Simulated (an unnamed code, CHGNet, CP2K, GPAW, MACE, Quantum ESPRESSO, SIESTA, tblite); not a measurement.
# GPAW runs on I-4 (COD entry) Al2CdS4, size series (56 atoms)

Wanted: GPAW inputs and outputs for I-4 (COD entry) Al2CdS4, size series (56 atoms), checked against a plane-wave reference.

Program: GPAW 26.7.0. Level of theory: the method is named at each step. Results are calculated unless marked as measured.

## (1) The structure

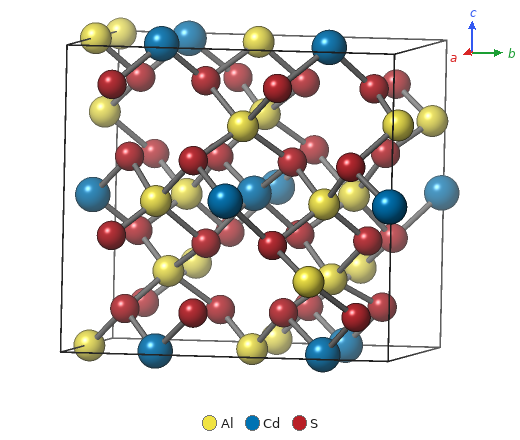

Start, viewed slightly off an axis; aluminium yellow, cadmium blue, sulfur red. Bonds to atoms that aren't drawn are left out. Some periodic images of atoms are drawn too.

The cell holds 56 atoms: 16 Al, 8 Cd and 32 S. Its edges and angles: a = 11.128 Å, b = 11.128 Å, c = 10.320 Å, α = 90.0°, β = 90.0°, γ = 90.0°. It derives from Al2CdS4 (I-4 (measured, COD)), repeated 2×2×1. I-4 (COD entry) Al2CdS4 (cell 5.564, 5.564, 10.32, 90, 90, 90), 2 x 2 x 1 conventional cells; every coordinate displaced by a Gaussian of 0.08 Å. Then every atom was moved at random, 0.03 Å r.m.s. a Cartesian component.

The yardstick, on the same geometry:

| Item | Value |
| --- | --- |
| method | Kohn-Sham DFT, PBE, SSSP efficiency 1.3.0 pseudopotentials, plane waves (Quantum ESPRESSO 7.5); sssp-pbe-1.3.0-efficiency, cutoffs 45/360 Ry, Γ point |
| r.m.s. force component | 1.267 eV/Å |
| longest force | 4.471 eV/Å |
| pressure | 1.073 GPa |
| gap (highest filled to lowest empty level) | 2.17 eV |
| time | 2.4 min on 4 MPI ranks of Arm Neoverse V2, shared host |
| CPU time | 9.5 min |

## (2) PBE, LCAO dzp, h 0.2 Å

Method: Kohn-Sham DFT, PBE, PAW, atomic orbitals (dzp).

run.py reads:

```python
import numpy as np
from ase.io import read
from gpaw import GPAW, FermiDirac

atoms = read("structure.xyz")
atoms.calc = GPAW(
    mode="lcao",
    basis="dzp",
    h=0.2,
    xc="PBE",
    kpts={"size": (1, 1, 1), "gamma": True},
    occupations=FermiDirac(0.05),
    maxiter=200,
    symmetry={"point_group": False},
    txt="gpaw.txt",
)
energy = atoms.get_potential_energy(force_consistent=True)
forces = atoms.get_forces()
print(f"energy {energy:.6f} eV")
print("forces (eV/A)")
for i, (a, f) in enumerate(zip(atoms, forces)):
    print(f"{i:4d} {a.symbol:2s} {f[0]:10.5f} {f[1]:10.5f} {f[2]:10.5f}")
print(f"Fermi level {atoms.calc.get_fermi_level():.4f} eV")
for k in range(len(atoms.calc.get_ibz_k_points())):
    for s in range(atoms.calc.get_number_of_spins()):
        e = atoms.calc.get_eigenvalues(kpt=k, spin=s)
        n = np.searchsorted(e, atoms.calc.get_fermi_level())
        print(f"k {k} spin {s} levels about the Fermi level:", np.round(e[max(n - 6, 0):n], 4).tolist(), "|", np.round(e[n:n + 6], 4).tolist())
```

structure.xyz reads:

```xyz
56
Lattice="11.12800 0.00000 0.00000 0.00000 11.12800 0.00000 0.00000 0.00000 10.32000" Properties=species:S:1:pos:R:3 pbc="T T T"
Al 0.09704 2.78990 2.60931
Al 2.74472 0.00445 7.71926
Al 0.12908 0.07767 10.23610
Al 2.75106 2.84365 5.03998
Cd 2.79279 2.81928 10.26396
Cd 11.12121 11.06702 5.18745
S 1.55247 1.29775 1.29960
S 4.24533 4.30954 1.25894
S 1.37642 4.28383 8.93093
S 4.04603 1.40591 8.97572
S 4.03546 4.11291 6.38261
S 1.27961 1.49594 6.29345
S 4.17556 1.43829 3.83563
S 1.44775 4.13294 3.73336
Al 0.01758 8.37304 2.59496
Al 2.68196 5.43024 7.78737
Al 0.06298 5.57691 0.12745
Al 2.90808 8.54953 5.13957
Cd 2.85978 8.35713 0.11703
Cd 11.10997 5.48176 5.22223
S 1.43996 6.85819 1.31446
S 4.10979 9.77862 1.48835
S 1.41570 9.66489 8.86116
S 4.12849 7.00585 8.95023
S 4.16098 9.79053 6.65207
S 1.36385 6.92607 6.57436
S 4.07674 6.92418 3.84585
S 1.40914 9.67502 3.68713
Al 5.53896 2.71768 2.56473
Al 8.61051 10.90399 7.81389
Al 5.60540 0.09937 10.31257
Al 8.49589 2.71390 5.04080
Cd 8.38183 2.77933 0.00031
Cd 5.45328 0.08435 5.05525
S 7.03512 1.50540 1.33242
S 9.72242 4.24722 1.37225
S 6.94131 4.07863 9.05487
S 9.71141 1.33391 8.96983
S 9.64408 4.13617 6.48643
S 6.91294 1.53544 6.44030
S 9.54415 1.39345 3.89281
S 7.09966 4.22608 3.60674
Al 5.57257 8.27400 2.44501
Al 8.38384 5.59994 7.62679
Al 5.53907 5.61975 0.02291
Al 8.39318 8.41266 5.08229
Cd 8.32308 8.46351 0.03406
Cd 5.48978 5.56378 5.24968
S 6.78875 6.85396 1.33293
S 9.78329 9.79876 1.38247
S 6.86141 9.78441 8.93908
S 9.86575 6.97670 8.99966
S 9.80099 9.51155 6.42048
S 6.95200 7.07407 6.40480
S 9.62694 6.88100 3.71272
S 7.02600 9.70417 3.83264
```

The run is started by

```sh
$ OMP_NUM_THREADS=1 python run.py > output.txt
```

The program printed:

```text
energy -229.865172 eV
forces (eV/A)
   0 Al   -1.16304   -0.77428   -0.74778
   1 Al   -0.84975    0.75680   -0.06011
   2 Al   -0.20480   -0.88360    0.17376
   3 Al   -0.10018   -0.69314    0.30859
   4 Cd   -0.43196    1.48918    0.68944
   5 Cd   -0.39776   -0.40878   -1.13438
   6 S    -2.14567   -0.52053    1.25287
   7 S     0.23379   -0.63425    1.42575
   8 S    -2.46355   -0.86434    1.16179
   9 S     2.23132   -2.16454   -1.22881
  10 S    -1.13511   -0.97386    1.52587
  11 S     2.52110    0.99752    1.85471
  12 S    -2.44684    2.28615   -2.15978
  13 S     0.63416   -0.11367   -0.49564
  14 Al   -0.79404   -1.62678   -0.59468
  15 Al    1.75288    2.54451   -1.56481
  16 Al   -0.80719    0.03886   -1.03915
  17 Al   -0.63694   -1.62530    0.16369
  18 Cd   -0.55110    0.09400   -0.66370
  19 Cd    0.27237    0.79324   -0.60934
  20 S    -1.38336   -0.11433    1.60458
  21 S     2.22823    1.71177    0.41132
  22 S    -1.18622    1.61113    0.09490
  23 S     1.24646   -2.30380   -0.98055
[...]
48 S     1.03872    0.06218    0.26024
  49 S     1.73872    1.20718    0.31172
  50 S    -0.39934    0.97981   -0.55111
  51 S    -0.17410   -1.27352   -0.37974
  52 S    -0.62300   -0.39284    1.55111
  53 S     1.76277    0.43565    1.20135
  54 S     0.01666    1.66870   -0.23776
  55 S    -0.28329   -0.89871   -1.18962
Fermi level 4.5343 eV
k 0 spin 0 levels about the Fermi level: [3.1217, 3.1442, 3.1645, 3.3672, 3.3973, 3.4615] | [5.5963, 6.168, 6.262, 6.3646, 6.465, 6.5066]
```

gpaw.txt:

```text
Input parameters:
  mode=LCAO(),
  basis={'default': 'dzp'},
  h=0.2,
  kpts=MonkhorstPack(size=(1, 1, 1), gamma=True),
  maxiter=200,
  occupations=Occupations(name='fermi-dirac', width=0.05, fixmagmom=False),
  symmetry=Symmetry(point_group=False),
  xc=XC(name='PBE')
Unit cell  # Å
| periodic |         x |         y |         z |   lengths |    angles |
|----------|-----------|-----------|-----------|-----------|-----------|
|      yes | 11.128000 |  0.000000 |  0.000000 | 11.128000 | 90.000000 |
|      yes |  0.000000 | 11.128000 |  0.000000 | 11.128000 | 90.000000 |
|      yes |  0.000000 |  0.000000 | 10.320000 | 10.320000 | 90.000000 |
Number of symmetries: 1
Symmetry operations  # r_c * U_cc + t_c -> r_c
|   | kind |            matrix            |
|---|------|------------------------------|
| 0 |  E   |  1, 0, 0,  0, 1, 0,  0, 0, 1 |
BZ-sampling:
  Number of BZ points: 1
  Number of IBZ points: 1
  Monkhorst-Pack size: [1, 1, 1]
  Monkhorst-Pack shift: [0, 0, 0]
[... lines left out ...]
eigensolver:
density mixing:
  MSR1-Mixer
occupation numbers:
  Fermi-Dirac:
    width: 0.0500  # eV
FastPoissonSolver using
    Stencil: 6*3+1=19 point O(h^6) finite-difference Laplacian
xc functional:
  name: PBE with 2 nearest neighbor stencil
interpolation: tri-quintic # 5. degree polynomial
convergence criteria:
- Maximum [total energy] change in last 3 cyles: 0.0005 eV / valence electron
- Maximum integral of absolute [dens]ity change: 0.0001 electrons / valence electron
- Maximum integral of absolute [eigenst]ate change: 4e-08 eV^2 / valence electron
maximum number of iterations: 200
SCF iterations
|iter     |      energy | eigst |  dens |
|---------|-------------|-------|-------|
|iter:   1| -235.976661 |      c|       |
|iter:   2| -234.547850 |      c| -1.07 |
|iter:   3| -229.924898 |      c| -1.11 |
|iter:   4| -229.994041 |      c| -1.67 |
|iter:   5| -229.892092c|      c| -2.05 |
|iter:   6| -229.865696c|      c| -2.32 |
|iter:   7| -229.865323c|      c| -3.16 |
|iter:   8| -229.865195c|      c| -3.47 |
|iter:   9| -229.865174c|      c| -3.94 |
|iter:  10| -229.865172c|      c| -4.39c|
Converged in 10 steps
Energy contributions relative to reference atoms: (reference = -1670483.555651)
Energy contributions:
  Kinetic:         391.607885
  Coulomb:        -350.782505
  Zero:              1.757959
  External:          0.000000
  Xc:             -272.448511
  Entropy:          -0.000000
  Spinorbit:         0.000000
  ----------------------------
  Free energy:    -229.865172
  Extrapolated:   -229.865172
dipole moment: (1.972448, -37.119919, -64.053229)  # |e|*Ang
Fermi level: 4.534
Eigenvalues  # (at kpt = [0.000, 0.000, 0.000])
| band index |      eig [eV] | occ [0-2] |
|------------|---------------|-----------|
|          0 |        -9.733 |     2.000 |
|        ... |               |           |
|        160 |         3.005 |     2.000 |
|        161 |         3.081 |     2.000 |
[...]
|        175 |         6.852 |     0.000 |
|        ... |               |           |
|        205 |         8.870 |     0.000 |
Gap: 2.135 eV
Transition (v -> c):
  (s=0, k=0, n=167, [0.00, 0.00, 0.00]) -> (s=0, k=0, n=168, [0.00, 0.00, 0.00])
No difference between direct/indirect transitions
```

Banners, paths, timers and routine set-up lines are dropped from the logs unmarked, and long logs keep their key lines alone; longer cuts are marked.

Against the reference:

```yaml
r_m_s_force_component: 1.288 eV/Å
r_m_s_difference_of_force_components: 100.5 meV/Å
longest_difference_of_force_vectors: 338.6 meV/Å
force_difference_over_r_m_s_force: 7.935 %
slope_of_forces_against_the_reference_s: 1.014
correlation_of_force_components: 0.997
spacing_of_highest_filled_and_lowest_empty_level: 2.135 eV
gap_difference: -0.0348 eV
```

Length of the force difference by element (eV/Å):

```csv
element,atoms,mean,most
Al,16,0.11,0.21
Cd,8,0.066,0.14
S,32,0.20,0.34
```

Levels nearest the highest filled one (eV from it): -0.34, -0.32, -0.30, -0.09, -0.06, 0.00, 2.13, 2.71, 2.80, 2.90, 3.00, 3.05.

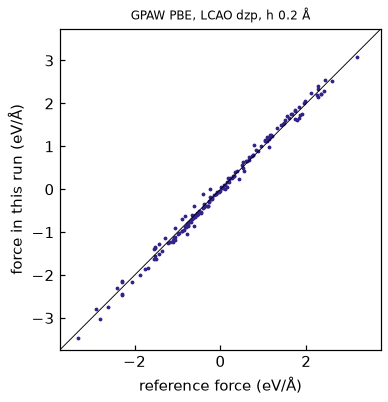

Force components against those of the reference; the line marks equality.

The surroundings of Cd47, picked at random, nearest first, numbered as they follow in the input and with coordinates relative to it.

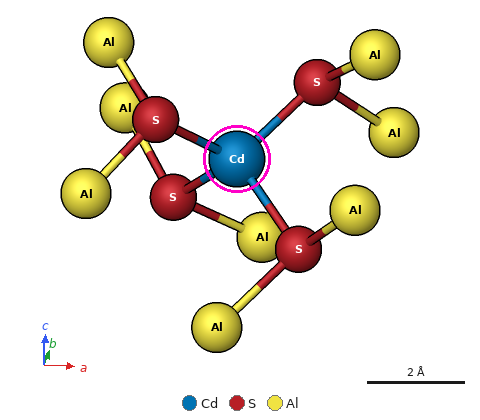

The atoms of the table, within 4.1 Å (arrows a, b, c point along x, y, z); some may hide others; the central atom is ringed.

```csv
atom,x,y,z,distance (Å),bonds,Fx,Fy,Fz (eV/Å)
Cd47,0.00,0.00,0.00,0.00,4,-0.04,-1.11,-0.06
S50,1.46,1.34,1.35,2.39,3,1.74,1.21,0.31
S51,-1.46,1.32,-1.41,2.43,3,-0.40,0.98,-0.55
S52,1.54,-1.49,-1.35,2.53,3,-0.17,-1.27,-0.38
S49,-1.53,-1.61,1.30,2.58,3,1.04,0.06,0.26
Al30,0.29,2.44,-2.54,3.53,4,-2.00,0.77,-0.88
Al43,-2.75,-0.19,2.41,3.66,4,-0.78,0.66,1.75
Al15,2.82,-0.09,2.56,3.81,4,-0.79,-1.63,-0.59
Al31,-2.72,2.76,-0.04,3.88,4,-0.31,0.04,0.25
Al44,0.06,-2.86,-2.73,3.95,4,-0.83,0.32,1.12
Al45,-2.78,-2.84,-0.01,3.98,4,-0.14,-0.55,-1.83
Al3,2.93,2.74,-0.12,4.02,4,-0.20,-0.88,0.17
Al17,2.87,-2.89,0.09,4.07,4,-0.81,0.04,-1.04
```

Atoms are counted from 1 here, from 0 in the log.

Forces lie 7.9 % from the reference's.

## (3) PBE, LCAO szp(dzp), h 0.2 Å

Method: Kohn-Sham DFT, PBE, PAW, atomic orbitals (szp(dzp)).

run.py: that of step 2 with these lines changed.

```diff
@@ -7,3 +7,3 @@
     mode="lcao",
-    basis="dzp",
+    basis="szp(dzp)",
     h=0.2,
```

structure.xyz is that of step 2.

The program printed:

```text
energy -220.619636 eV
forces (eV/A)
   0 Al   -1.23005   -0.86797   -0.78702
   1 Al   -0.95124    0.87451   -0.11975
   2 Al   -0.22025   -0.94751    0.21756
   3 Al   -0.11311   -0.77710    0.34331
   4 Cd   -0.41809    1.55007    0.69072
   5 Cd   -0.40045   -0.41404   -1.16304
   6 S    -1.93999   -0.56607    1.38161
   7 S     0.02970   -0.61875    1.54339
   8 S    -2.55427   -1.08676    1.09968
   9 S     2.30184   -1.99913   -1.28810
  10 S    -0.95344   -1.03324    1.59352
  11 S     2.39764    1.02699    1.96752
[...]
51 S    -0.11066   -1.10510   -0.45730
  52 S    -0.35563   -0.48166    1.63414
  53 S     1.58961    0.51432    1.28620
  54 S    -0.05372    1.48915   -0.33827
  55 S    -0.28749   -0.70548   -1.29981
Fermi level 4.5750 eV
k 0 spin 0 levels about the Fermi level: [3.1258, 3.1598, 3.1947, 3.4114, 3.439, 3.5372] | [5.6021, 6.2284, 6.2809, 6.4091, 6.526, 6.5473]
```

gpaw.txt:

```text
Input parameters:
  mode=LCAO(),
  basis={'default': 'szp(dzp)'},
  h=0.2,
  kpts=MonkhorstPack(size=(1, 1, 1), gamma=True),
  maxiter=200,
  occupations=Occupations(name='fermi-dirac', width=0.05, fixmagmom=False),
  symmetry=Symmetry(point_group=False),
  xc=XC(name='PBE')
[... lines left out ...]
  Fermi-Dirac:
[... lines left out ...]
convergence criteria:
- Maximum [total energy] change in last 3 cyles: 0.0005 eV / valence electron
[... lines left out ...]
Converged in 9 steps
[... lines left out ...]
  Free energy:    -220.619636
[... lines left out ...]
Fermi level: 4.575
[... lines left out ...]
|          0 |        -9.825 |     2.000 |
|        ... |               |           |
|        160 |         3.028 |     2.000 |
|        161 |         3.096 |     2.000 |
[...]
|        175 |         6.905 |     0.000 |
|        ... |               |           |
|        205 |         9.083 |     0.000 |
Gap: 2.065 eV
Transition (v -> c):
  (s=0, k=0, n=167, [0.00, 0.00, 0.00]) -> (s=0, k=0, n=168, [0.00, 0.00, 0.00])
No difference between direct/indirect transitions
```

Compared with the plane-wave run:

```
r.m.s. force component                           : 1.302 eV/Å
r.m.s. difference of force components            : 206.3 meV/Å
longest difference of force vectors              : 594.4 meV/Å
force difference over r.m.s. force               : 16.28 %
slope of forces against the reference's          : 1.015
correlation of force components                  : 0.9875
gap (highest filled to lowest empty level) : 2.065 eV
gap difference                                   : -0.1047 eV
```

This is a coarse setting, run to see what it loses.

Against the first run (7.9 %), the force difference from the reference is 16 %, with 528 basis functions against 792: the smaller basis costs accuracy.

## (4) PBE, LCAO dzp, h 0.2 Å, other mixer settings

Method: Kohn-Sham DFT, PBE, PAW, atomic orbitals (dzp).

run.py: that of step 3 with these lines changed.

```diff
@@ -2,3 +2,3 @@
 from ase.io import read
-from gpaw import GPAW, FermiDirac
+from gpaw import GPAW, FermiDirac, Mixer
 
@@ -7,3 +7,3 @@
     mode="lcao",
-    basis="szp(dzp)",
+    basis="dzp",
     h=0.2,
@@ -12,2 +12,3 @@
     occupations=FermiDirac(0.05),
+    mixer=Mixer(0.03, 7, 100),
     maxiter=200,
```

structure.xyz is that of step 3.

The program printed:

```text
energy -229.865175 eV
forces (eV/A)
   0 Al   -1.16406   -0.77363   -0.74751
   1 Al   -0.84941    0.75718   -0.06060
   2 Al   -0.20544   -0.88408    0.17361
   3 Al   -0.09929   -0.69325    0.30895
   4 Cd   -0.43076    1.49000    0.68798
   5 Cd   -0.39971   -0.40976   -1.13320
[...]
53 S     1.75659    0.43022    1.20086
  54 S     0.01794    1.65945   -0.23928
  55 S    -0.28582   -0.89404   -1.19290
Fermi level 4.5361 eV
k 0 spin 0 levels about the Fermi level: [3.1216, 3.1441, 3.1645, 3.3673, 3.3972, 3.4615] | [5.5959, 6.1677, 6.2616, 6.3642, 6.4646, 6.5063]
```

gpaw.txt:

```text
Input parameters:
  mode=LCAO(),
  basis={'default': 'dzp'},
  h=0.2,
  kpts=MonkhorstPack(size=(1, 1, 1), gamma=True),
  maxiter=200,
[... lines left out ...]
  occupations=Occupations(name='fermi-dirac', width=0.05, fixmagmom=False),
[... lines left out ...]
  Fermi-Dirac:
[... lines left out ...]
convergence criteria:
- Maximum [total energy] change in last 3 cyles: 0.0005 eV / valence electron
[... lines left out ...]
Converged in 14 steps
[... lines left out ...]
  Free energy:    -229.865175
[... lines left out ...]
Fermi level: 4.536
[... lines left out ...]
|        ... |               |           |
|        205 |         8.869 |     0.000 |
Gap: 2.134 eV
Transition (v -> c):
  (s=0, k=0, n=167, [0.00, 0.00, 0.00]) -> (s=0, k=0, n=168, [0.00, 0.00, 0.00])
No difference between direct/indirect transitions
```

Compared with the plane-wave run:

| Property | Result |
| --- | --- |
| r.m.s. force component | 1.287 eV/Å |
| r.m.s. difference of force components | 102.8 meV/Å |
| longest difference of force vectors | 342.9 meV/Å |
| force difference over r.m.s. force | 8.119 % |
| slope of forces against the reference's | 1.013 |
| correlation of force components | 0.9969 |
| gap (highest filled to lowest empty level) | 2.134 eV |
| gap difference | -0.0352 eV |
| energy less the same-level run's | -0.0001 meV/atom |
| r.m.s. force difference from the same-level run | 4.055 meV/Å |

Against the first run (7.9 %), the force difference from the reference is 8.1 % (14 SCF steps against 10): another solver or mixer reaches the same state.

[end of part 1 of 2]

[Also dropped from logs without a mark: logging warnings of Python, and SIESTA's first energy breakdown and zero terms.]

[Logs are printed without paths, hosts, clocks, repeated set-up lines and the standing remarks that a program may print on its own settings, such as how far it seeks lower states.]

[Hosts, paths, dates, database ids (printed as entryN), source tags and the programs' standing remarks are cut or masked in the printed files.]
